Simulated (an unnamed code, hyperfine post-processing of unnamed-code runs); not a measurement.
# MnCu2SiSe4: isotropic lines and sites in a paramagnetic 29Si spectrum

Calculated values: DFT, PBEsol+U, plane-wave PAW, default files (PAW set soft_2), collinear spin, scalar-relativistic (unnamed code), contact and point-dipole shifts scaled to 320 K with Θ = 0 K (a pure Curie law); spin-only moments, above the ordering temperature.

```cif
data_structure
_symmetry_space_group_name_H-M 'P 1'
_symmetry_Int_Tables_number 1
_cell_length_a 7.9440
_cell_length_b 6.7833
_cell_length_c 6.5669
_cell_angle_alpha 90.000
_cell_angle_beta 90.000
_cell_angle_gamma 90.000
_cell_volume 353.86
loop_
_atom_site_label
_atom_site_type_symbol
_atom_site_fract_x
_atom_site_fract_y
_atom_site_fract_z
_atom_site_occupancy
Se1 Se 0.50000 0.30205 0.85802 1
Se2 Se 0.00000 0.69795 0.35802 1
Se3 Se 0.76683 0.84138 0.87870 1
Se4 Se 0.73317 0.15862 0.37870 1
Se5 Se 0.26683 0.15862 0.37870 1
Se6 Se 0.23317 0.84138 0.87870 1
Se7 Se 0.50000 0.65123 0.40134 1
Se8 Se 0.00000 0.34877 0.90134 1
Cu9 Cu 0.74849 0.82488 0.51295 1
Cu10 Cu 0.75151 0.17512 0.01295 1
Cu11 Cu 0.24849 0.17512 0.01295 1
Cu12 Cu 0.25151 0.82488 0.51295 1
Mn13 Mn 0.50000 0.65209 0.00566 1
Mn14 Mn 0.00000 0.34791 0.50566 1
Si15 Si 0.50000 0.32480 0.50419 1
Si16 Si 0.00000 0.67520 0.00419 1
```

29Si MAS at 9.4 T (79.6 MHz), 20 kHz, 320 K; contact and dipolar shift alone, no orbital or quadrupolar part; lines under 1.5 % of the strongest are left out. Lines of the NMR spectrum (strongest = 100):

| position (ppm) | intensity |
| --- | --- |
| 7623.0 | 2.6 |
| 7874.4 | 14 |
| 8125.7 | 41 |
| 8377.0 | 100 |
| 8628.4 | 52 |
| 8879.7 | 10 |
| 9131.0 | 1.9 |

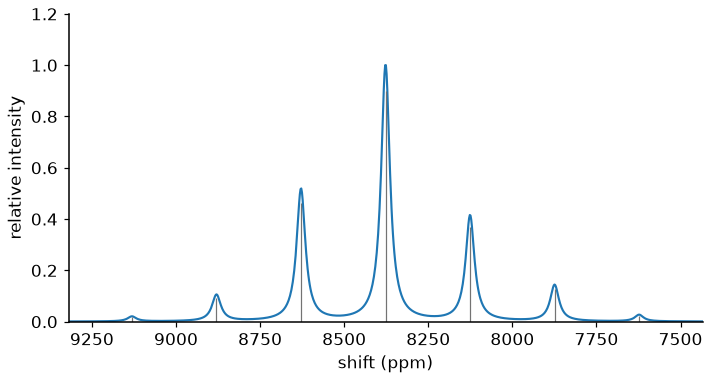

The NMR spectrum, broadened with Lorentzians of width 31 ppm; bars mark the lines.

Q: Find the isotropic shifts among the lines and assign them to the Si sites.

Sidebands are spaced by 251 ppm (the spinning rate over the resonance of 79.6 MHz). An isotropic line need not be the tallest: it is the area-weighted centre of its own family of sidebands, and the one that stays put when the rate is changed. Isotropic shifts: 8377 ppm for atom 15 and the 1 atom equivalent to it (4 Mn through links of 107° (4)), reduced anisotropy -537 ppm.

Measured cost: 47 s on 4 threads of Arm Neoverse V2, shared host (unnamed code, SCF and fields at the nuclei, PBEsol+U, spin-polarised, MnCu2SiSe4, 16 atoms, k-mesh 3×3×3, cutoff 420 eV).

[Logs are printed without paths, hosts, clocks, repeated set-up lines and the standing remarks that a program may print on its own settings, such as how far it seeks lower states.]

[Hosts, paths, dates, database ids (printed as entryN), source tags and the programs' standing remarks are cut or masked in the printed files.]
